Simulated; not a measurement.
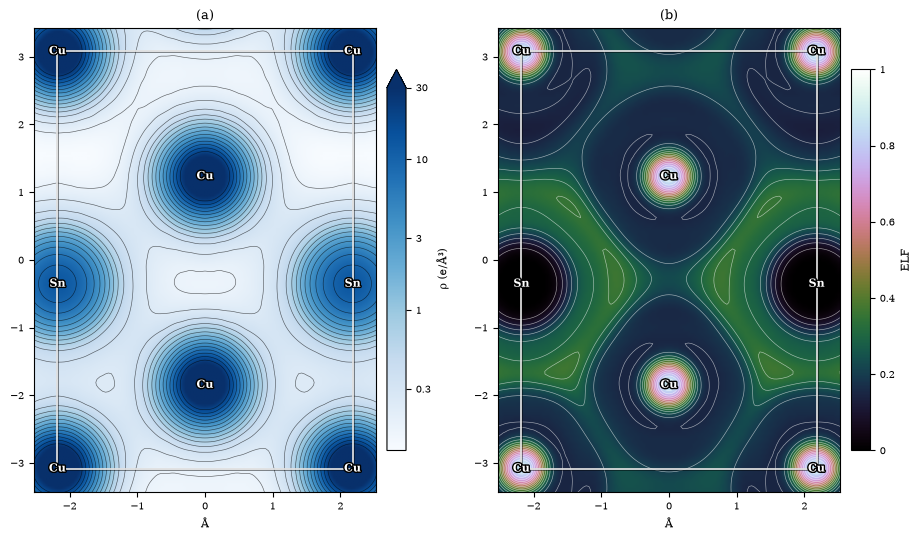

Figure 1: Cu₃Sn. (a) valence electron density; (b) electron localisation function on the (100) plane of the conventional cell.

Space group I4mm; a point of a scan over the structure, not its minimum; a structure from a database of computed crystals, not necessarily the ambient phase; not relaxed (largest force 0.9 eV/Å); computed pressure about 2 GPa in this cell; computed without spin polarisation; PAW files of the earlier set (soft_1).

These are results of DFT PBE, scalar-relativistic, plane waves, PAW, not measurements.

Core electrons are frozen (PAW), and the valence fields are smoothed inside the atomic spheres.

```xyz
8
Lattice="3.0822 3.0822 0.0000 3.0822 -3.0822 0.0000 0.0000 0.0000 -6.1644" Properties=species:S:1:pos:R:3 pbc="T T T"
Cu    0.0000    0.0000   -3.3429
Cu    3.0822    0.0000   -0.2607
Cu    1.5411   -1.5411   -4.5789
Cu    1.5411    1.5411   -1.4967
Cu    1.5411    1.5411   -4.5789
Cu    1.5411   -1.5411   -1.4967
Sn    0.0000    0.0000   -6.0725
Sn    3.0822    0.0000   -2.9903
```

> Interpret the plot.

The section cuts through Cu and Sn sites.
Cu–Cu (2.51 Å): ρ is about 0.29 e/Å³ halfway; the ELF is about 0.25 at the midpoint: no shared electron pair shows on this line.
Cu–Sn (2.64 Å): the density is about 0.31 e/Å³ at the midpoint; the ELF is about 0.35 at the midpoint.
Cu–Sn (2.70 Å): ρ at the midpoint is about 0.28 e/Å³; the ELF is about 0.35 at the midpoint.
Between the atoms the lowest density in this plane is 0.12 e/Å³.
The features right at Cu lie inside the PAW spheres, where the map follows smoothed inner orbitals and isn't to be read closely.

Timing: the PBE single point behind this (4 atoms in its input) took 92 s of wall time on 2 threads of Arm Neoverse N1, with a peak memory of 0.62 GiB. Command: `dft run input.yaml --threads 2 --pin off --max-ram 4096MiB --backend cpu --events-out ev --progress --plain --runs-dir out`. The host was shared, so the time is rough. The program was a development build.
